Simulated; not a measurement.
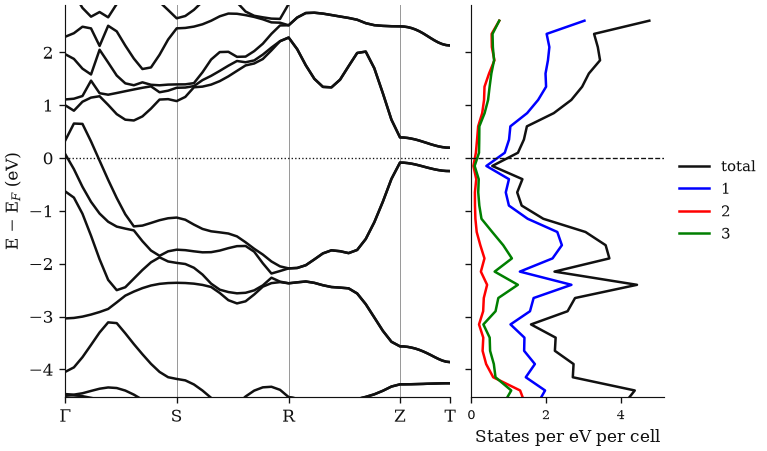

Band structure and density of states. Energies are counted from the Fermi level. The partial curves are projected on Löwdin-orthogonalised atomic shells.

Calculation on AlBW, space group Cmcm (No. 63), 6 atoms in the cell, a database entry, rescaled.

Method: DFT with PBE, PAW plane waves, no spin polarisation, 10×5×10 k mesh, 420 eV cutoff.

### The numbered curves are projections. Which is which? The candidates: Al, B, W.

1 is W; 2 is B; 3 is Al.

### Is there a gap at the Fermi level?

A metal: bands cross the Fermi level along this path.

The atoms aren't at rest in this cell (largest force 0.3 eV/Å), so the relaxed material can differ. Spin-orbit coupling is left out, which matters for W.

The run behind this (6 atoms in its input) took 1.7 min (wall time) on one thread (processor not recorded). The program was a development build.
